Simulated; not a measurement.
# PbS (Galena, Fm-3m) under biaxial strain in the (111) plane, part 3 of 3

Aim: how do the optical modes of PbS (Galena, Fm-3m) shift and split under this strain?

DFT PBE, scalar-relativistic, plane waves, PAW; PAW set soft_1.

So far, mean high-frequency dielectric constant: step 4 (zone-centre response at rest) 15.8; step 6 (occupations Gaussian, smearing width 0.02 eV, strain -2 %) 16.5.

The database entry behind the starting cell differs from later determinations by our own check (about 0.1 % short), so it need not match the best structure at ambient conditions.

In doubt: the program warns that the response may not be converged on this k-mesh (in some of the runs), which bears on the force constants and all frequencies.

### Step 7. A member of the series: biaxial strain of +4 % in the (111) plane

The cell takes a biaxial strain of +4 % in the (111) plane. The strained lengths are held, while the rest of the cell and the atoms relax.

Input file input.yaml:

```yaml
crystal:
  lattice:
    - [-0.1403015761, 2.9844496203, 2.9844496203]
    - [2.9844496203, -0.1403015761, 2.9844496203]
    - [2.9844496203, 2.9844496203, -0.1403015761]
  atoms:
    - { symbol: S, position: [0.5, 0.5, 0.5] }
    - { symbol: Pb, position: [0.0, 0.0, 0.0] }
  conventional_axes: [[-1, 1, 0], [0, -1, 1], [1, 1, 1]]
kpoints:
  mp_grid: { grid: [16, 16, 16] }
hamiltonian:
  xc: pbe
  pseudopotentials: { kind: paw, paw: { folder: soft_1 } }
scf:
  occupations: { method: gaussian, width: 0.02 }
output:
  forces: true
  stress: true
  eigenvalues: true
relax:
  adjacent_minimum: "off"
  f_tol: 0.001
  max_steps: 60
  cell: { stress_tol: 0.01, fix: [a, b, gamma] }
```

The run is started by

```bash
$ dft run input.yaml --threads 4 --pin off --max-ram 10240MiB --backend cpu --events-out ev --progress --plain --runs-dir out
```

Numbers of over 12 decimals in the logs are rounded to 6 here.

What it wrote:

```text
[...]
Crystal: 2 atoms, lattice volume = 56.911 Å³
Basis set: ecut = 420 eV, 1109 PW (Γ), exchange–correlation on 60×60×60 points (8 copies of the dense FFT grid, shifted against one another)
Bands: 14, of which v1, the nominal top of the filled ones, is band 10 counted from 1 (9 counted from 0)
Symmetry: 12 space group operations
[...]
k-points: 417 of 4096
[...]
k-point 416: bands = [... 6 lower, -0.7748, 5.7688, 5.7688, 7.0380, 7.5866, 9.1048, 9.1048, 16.0513]
--- Relaxed structure (3 steps of the walk, 3 accepted, 1 SCFs on fresh bases) ---
[...]
cell:  # Å, volume = 56.3102 Å³
    - [-0.160807, 2.963944, 2.963944]
    - [2.963944, -0.160807, 2.963944]
    - [2.963944, 2.963944, -0.160807]
  atoms:
    - { symbol: S, position: [0.5, 0.5, 0.500000] }
    - { symbol: Pb, position: [0, 0, 0] }
[key lines of the parts left out:]
SCF converged after 9 iterations
Free energy (F): -12811.949881 eV
Fermi energy:    7.498734 eV
P = ⅓ Tr σ = -1.9310 GPa (-19.310 kbar)
```

Elapsed: 23 s, on 4 threads of Arm Neoverse V1, shared host; peak memory 0.6 GiB; 81 s of CPU time.

The steps of the relaxation:

```csv
step,energy less that of the first step (eV),largest force component (eV/Å),pressure (GPa),volume (Å³)
1,0.0000,0.0000,-2.36,56.91
2,-0.0013,0.0000,-1.94,56.33
3,-0.0013,0.0000,-1.93,56.31
4*,-0.0012,0.0000,-1.93,56.31
```

Relaxation steps marked * repeat the geometry before them on a plane-wave basis chosen anew for their cell, so energy and pressure can jump there.

Forces are held to the 12 operations that the run works with; a distortion that breaks them can't arise in this run.

```csv
"conventional cell, symmetrised",before,after,change
a (Å),4.419,4.419,-0.0 %
b (Å),4.419,4.419,-0.0 %
c (Å),10.095,9.989,-1.1 %
volume (Å³/atom),28.46,28.16,-1.1 %
```

Final coordinates:

```xyz
2
Lattice="-0.1608 2.9639 2.9639 2.9639 -0.1608 2.9639 2.9639 2.9639 -0.1608" Properties=species:S:1:pos:R:3 pbc="T T T"
S     2.8835    2.8835    2.8835
Pb    0.0000    0.0000    0.0000
```

This step gave:

- pressure: -1.931 GPa
- gap on the k-mesh: 0.1780 eV
- volume per atom: 28.16 Å³

The forces vanish by symmetry.

### Step 8. Modes of this member: biaxial strain of +4 % in the (111) plane

The zone-centre modes follow for biaxial strain of +4 % in the (111) plane, with the response to a field.

input.yaml, the sections that differ from step 7:

```yaml
crystal:
  lattice:
    - [-0.1608067315, 2.9639444649, 2.9639444649]
    - [2.9639444649, -0.1608067315, 2.9639444649]
    - [2.9639444649, 2.9639444649, -0.1608067315]
  atoms:
    - { symbol: S, position: [0.5, 0.5, 0.5] }
    - { symbol: Pb, position: [0.0, 0.0, 0.0] }
output:
  eigenvalues: true
phonons:
  method: dfpt
  dielectric: true
  rigid_motions: translations
# kpoints, hamiltonian, scf: as in step 7
# relax: removed
```

What it wrote:

```text
[...]
Crystal: 2 atoms, lattice volume = 56.310 Å³
Basis set: ecut = 420 eV, 1103 PW (Γ), exchange–correlation on 60×60×60 points (8 copies of the dense FFT grid, shifted against one another)
Bands: 14, of which v1, the nominal top of the filled ones, is band 10 counted from 1 (9 counted from 0)
Symmetry: 12 space group operations
k-points: 1098 of 4096 (irreducible under 2 space group operations, time reversal used)
[...]
optical modes at Γ + LO–TO along q̂ = [1.0000, 0.0000, 0.0000]:
      ω (cm⁻¹)  modes    IR ((D/Å)²/amu)
[...]
optical modes at Γ + LO–TO along q̂ = [0.0000, 1.0000, 0.0000]:
      ω (cm⁻¹)  modes    IR ((D/Å)²/amu)
[...]
194.37      1            16.2994
  optical modes at Γ + LO–TO along q̂ = [0.0000, 0.0000, 1.0000]:
      ω (cm⁻¹)  modes    IR ((D/Å)²/amu)
        -68.23      1            18.3570
         19.79      1            13.9140
        194.37      1            16.2994
[key lines of the parts left out:]
SCF converged after 8 iterations
Free energy (F): -12811.949881 eV
Fermi energy:    7.498732 eV
```

Wall time 2.4 min (4 threads); peak memory 2.8 GiB; 8.5 min of CPU time.

Numbers from this step:

```yaml
sum_rule_residual_before_enforcement: 8.76e-5 eV/Å²
miss_of_the_charge_sum_rule: 0.003879 e
estimated_error_of_the_dielectric_tensor: 0.06084
estimated_error_of_the_born_charges: 0.02353 e
highest_optical_mode_at_the_zone_centre_no_lo_to_term: 48.41 cm⁻¹
lowest_optical_zone_centre_mode: -68.23 cm⁻¹
mean_high_frequency_dielectric_constant: 15.15
largest_born_charge_third_of_the_trace: -4.393 e
top_of_the_zone_centre_spectrum_with_the_field: 194.4 cm⁻¹
```

Without the LO-TO term. Patterns of degenerate modes are one choice out of their space. The modes at Γ (shares of kinetic energy by element, %) (negative means imaginary):

```csv
mode,frequency (cm⁻¹),symmetry,S %,Pb %
1,-68.2,Eu,87,13
2,-68.2,Eu,87,13
3,0.0,acoustic,13,87
4,0.0,acoustic,13,87
5,0.0,acoustic,13,87
6,48.4,A2u,87,13
```

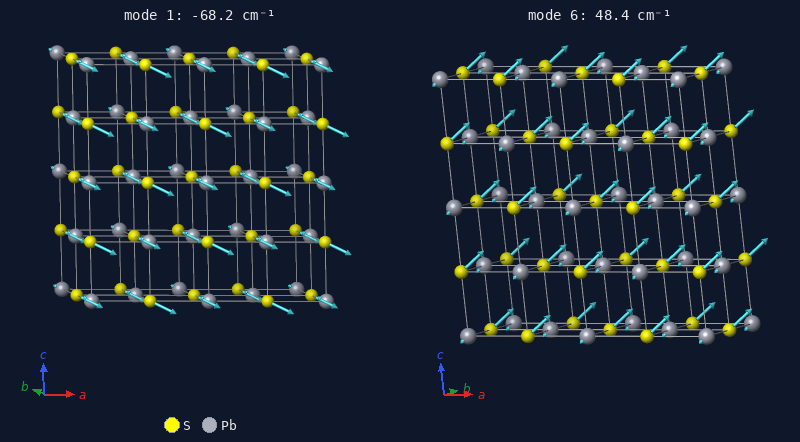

Displacement patterns of modes 1 and 6 at Γ; arrows are exaggerated. 2×1×2 conventional cells are drawn. Some periodic images of atoms are drawn too.

Transverse modes; imaginary modes are left out. Infrared lines, with heights relative to the strongest:

```csv
position (cm⁻¹),label,relative intensity
48,A2u,100
```

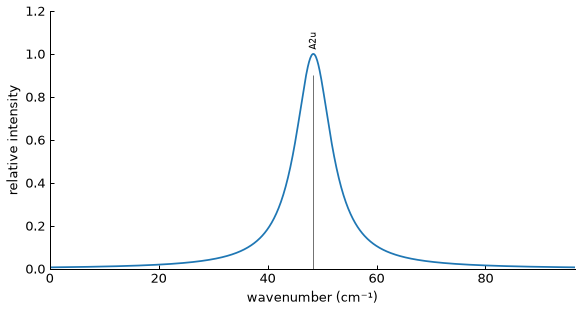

The infrared spectrum, broadened with Lorentzians of width 8 cm⁻¹; bars mark the lines.

Without the LO-TO term the lowest optical mode is imaginary, 68.2i cm⁻¹, so the energy falls along it, and the highest lies at 48.4 cm⁻¹.

Between step 6 and this run (strain 4 %) the value for the mean high-frequency dielectric constant moves from 16.5 to 15.1 (-8 %).

### Step 9. The series together

The members are set side by side, also those not shown above.

Stress is positive in compression; energies are extrapolated to zero smearing, and E0 is that at rest; the axis is the normal of the plane; imaginary frequencies occur in the series; members with a gap under 0.05 eV are left out; the edges not held and the atoms are relaxed in each cell. State of the crystal along the series:

```csv
strain (%),in-plane stress (GPa),free strain along [111] (%),E - E0 (meV/atom),gap on mesh (eV),ε∞ along the axis,"ε∞ across the axis, mean",ε0 along the axis,"ε0 across the axis, mean","largest Born charge in size, a third of the trace (e)"
-2,1.671,1.98,5.574,0.1904,17.31,16.11,657.2,142.1,4.409
-1,0.8163,0.9911,1.373,0.3536,16.48,15.88,458.9,199.8,4.403
0,-8.43e-4,0,0,0.5005,15.76,15.76,356.1,356.1,4.398
1,-0.7816,-0.993,1.333,0.4133,15.14,15.72,294.8,2203,4.394
2,-1.524,-1.994,5.244,0.3308,14.6,15.73,-,-,4.392
3,-2.229,-3.004,11.6,0.2525,14.13,15.78,-,-,4.391
4,-2.896,-4.028,20.28,0.178,13.71,15.87,-,-,4.393
```

Without the LO-TO term; optical modes are counted from below at rest and tracked from member to member by their patterns, and modes that stay within 0.3 cm⁻¹ of each other stand once; labels, where given, are those at rest; imaginary frequencies occur in the series; members with a gap under 0.05 eV are left out; the edges not held and the atoms are relaxed in each cell. Optical modes along the series:

```csv
strain (%),"optical mode 1 T1u, doublet (cm⁻¹)","optical mode 2 T1u, singlet (cm⁻¹)"
-2,68.75,34.47
-1,57.8,39.57
0,43.09,43.09
1,17.22,45.49
2,-36.33,47.09
3,-54.55,48.03
4,-68.23,48.41
```

Value and slope at zero strain of a cubic (a lower polynomial where under five rows exist) through the rows within 2 % of rest. Slopes at rest:

```csv
mode,frequency (cm⁻¹),shift per percent of strain (cm⁻¹),shift per GPa of compressive stress (cm⁻¹)
"optical mode 2 T1u, singlet",43.1,2.9,-3.62
```

### Step 10. Summary of results

```json
{"members": "7", "highest optical mode at the zone centre (no LO-TO term), at rest": "43.09 cm⁻¹", "biaxial modulus in the (111) plane": "79.9 GPa", "optical mode 2 T1u, singlet, shift per percent": "2.90 cm⁻¹"}
```

In words: The stress changes by 0.80 GPa for each percent, a biaxial modulus of 80 GPa in the (111) plane. For each percent the free edge responds with -0.99 %. The strain lowers the symmetry: the level at 43.1 cm⁻¹ splits, into -68.2 and 48.4 cm⁻¹ at +4 %. Within 2 % of rest optical mode 2 T1u, singlet bends away from a straight line, so a single slope holds only near rest. A mode is imaginary at strain (%) 2, 3 and 4, where this structure is not a minimum. At strain (%) -4 and -3 the gap on the mesh is under 0.05 eV, where mesh and smearing no longer suit, so these members are left out. With the field response the log warns that the k mesh is coarse for the force constants too, so the frequencies are to be taken as unconverged. These are harmonic frequencies at zero temperature: anharmonic shifts, linewidths and thermal expansion are left out. Spin-orbit coupling is left out, which can matter for the heavy elements here. Only the zone centre was solved, so an instability at another wavevector cannot show here.

[Logs are printed without paths, hosts, clocks, repeated set-up lines and the standing remarks that a program may print on its own settings, such as how far it seeks lower states.]

[Hosts, paths, dates, database ids (printed as entryN), source tags and the programs' standing remarks are cut or masked in the printed files.]
